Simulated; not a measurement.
# AlPH (doublet): trial inputs and their diagnosis at scale of all distances = 2.375

2 inputs are run for AlPH (doublet) as typed; the log has to tell whether the result can be used and what must change.

The runs use an electronic-structure code, Gaussian basis; the settings change from run to run.

**1. What is computed**

The geometry derives from a PBE0/def2-TZVP stationary point (not a proven minimum). All distances are scaled together.

3 atoms, charge 0, spin multiplicity 2.

Atoms are counted from 1 here; the program's logs count them from 0.

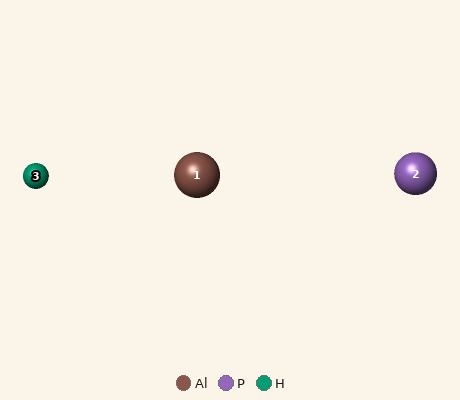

The geometry (aluminium brown, phosphorus purple, hydrogen teal); atoms are numbered from 1 in the order of the file.

**2. Try 1**

in.yaml reads:

```yaml
crystal:
  periodic: [false, false, false]
  atoms:
    - {symbol: Al, position_ang: [0.000000, 0.000000, 0.445550]}
    - {symbol: P, position_ang: [0.000000, 0.000000, -4.646925]}
    - {symbol: H, position_ang: [0.000000, 0.000000, 4.201375]}
basis:
  gaussian: {orbitals: 6-31G}
magnetization: {spin_polarized: false, initial_magnetization: 1}
correlation: {active_space: {window: {electrons: 1, orbitals: 2}, fixed_orbitals: true, states: [{multiplicity: 2, weights: [1, 1, 0.5, 0.5]}]}}
output: {forces: true}
```

Command:

```sh
dft run in.yaml --threads 1 --pin off --events-out ev --progress --plain --max-ram 2393MiB
```

Standard output:

```text
Functional definition: HF
  name "HF"
  cite "Fock, Z. Phys. 61, 126 (1930) doi:10.1007/BF01340294"
  parent pbe
  exchange = exact_x
  correlation = 0
523 factors; integrals over basis functions are off by at most 8.6e-8 eV
mean field evaluation 1: about -15859.2641 eV, gradient 1.1e1 eV
mean field evaluation 2: about -15859.2643 eV, gradient 1.1e1 eV
mean field evaluation 4: about -15860.3140 eV, gradient 7.6e0 eV
mean field evaluation 8: about -15861.1161 eV, gradient 2.0e-1 eV
mean field evaluation 16: about -15861.0902 eV, gradient 4.2e-1 eV
mean field evaluation 32: about -15861.1142 eV, gradient 1.6e-1 eV
mean field evaluation 64: about -15861.0904 eV, gradient 2.3e-1 eV
mean field evaluation 96: about -15861.1140 eV, gradient 3.3e-2 eV
mean field evaluation 128: about -15861.0816 eV, gradient 6.8e-1 eV
mean field evaluation 160: about -15860.5766 eV, gradient 5.6e0 eV
mean field evaluation 192: about -15861.1144 eV, gradient 4.5e-2 eV
mean field -15861.11439067 eV, -582.8852028075 hartree, gradient 9.2e-6 eV, S^2 0.750000; 17 other end points of the search recorded, 0 dependent functions left out
reference -15861.11439067 eV, -582.8852028075 hartree; 15, 14 occupied and 13, 14 virtual orbitals, 523 factors
Error: 4 states are sought, and the space of determinants holds 2 states of this symmetry and spin
```

Run time: 1 s. Hardware: 1 thread of Arm Neoverse V1, shared host.

**Diagnosis.** The run stopped with an error. It says: «4 states are sought, and the space of determinants holds 2 states of this symmetry and spin». Cure: ask for fewer states or enlarge the space.

**3. Try 2**

in.yaml reads:

```yaml
crystal:
  periodic: [false, false, false]
  atoms:
    - {symbol: Al, position_ang: [0.000000, 0.000000, 0.445550]}
    - {symbol: P, position_ang: [0.000000, 0.000000, -4.646925]}
    - {symbol: H, position_ang: [0.000000, 0.000000, 4.201375]}
basis:
  gaussian: {orbitals: 6-31G}
magnetization: {spin_polarized: false, initial_magnetization: 1}
correlation: {method: fic_mrcisd_q, electrons: all, active_space: {window: {electrons: 7, orbitals: 2}}}
accuracy: high
scf: {lower_state_search: light}
```

Same command.

Standard output:

```text
Functional definition: HF
  name "HF"
  cite "Fock, Z. Phys. 61, 126 (1930) doi:10.1007/BF01340294"
  parent pbe
  exchange = exact_x
  correlation = 0
535 factors; integrals over basis functions are off by at most 4.4e-9 eV
mean field evaluation 1: about -15859.2637 eV, gradient 1.1e1 eV
mean field evaluation 2: about -15859.2642 eV, gradient 1.1e1 eV
mean field evaluation 4: about -15860.3144 eV, gradient 7.6e0 eV
mean field evaluation 8: about -15861.1162 eV, gradient 2.0e-1 eV
mean field evaluation 16: about -15861.1144 eV, gradient 2.5e-8 eV
mean field evaluation 32: about -15861.0885 eV, gradient 1.4e-4 eV
mean field evaluation 64: about -15861.1033 eV, gradient 2.3e-1 eV
mean field evaluation 96: about -15861.1128 eV, gradient 1.9e-1 eV
mean field evaluation 128: about -15861.0911 eV, gradient 4.3e-1 eV
mean field evaluation 160: about -15860.7652 eV, gradient 4.7e0 eV
mean field evaluation 192: about -15861.1120 eV, gradient 5.4e-1 eV
mean field -15861.11439068 eV, -582.8852028080 hartree, gradient 2.6e-8 eV, S^2 0.750000; 16 other end points of the search recorded, 0 dependent functions left out
reference -15861.11439068 eV, -582.8852028080 hartree; 15, 14 occupied and 13, 14 virtual orbitals, 535 factors
Error: 7 electrons in 2 orbitals form no window around the highest filled level of the reference
```

It took 1.1 s on 1 thread of Arm Neoverse V1, shared host.

**Diagnosis.** The run stopped with an error. The active window can't be built from these electrons and orbitals. Fix: choose counts that fit the spin, the electrons and the basis.

**4. How the runs ended**

| try | level | ended | cause | time |
| --- | --- | --- | --- | --- |
| 1 | CASCI(1,2)/6-31G | stopped by an error | 4 states are sought, and the space of determinants holds 2 states of this symmetry and spin | 1 s |
| 2 | MRCISD+Q(7,2)/6-31G | stopped by an error | the active window can't be built from these electrons and orbitals | 1.1 s |

2 stopped by an error.
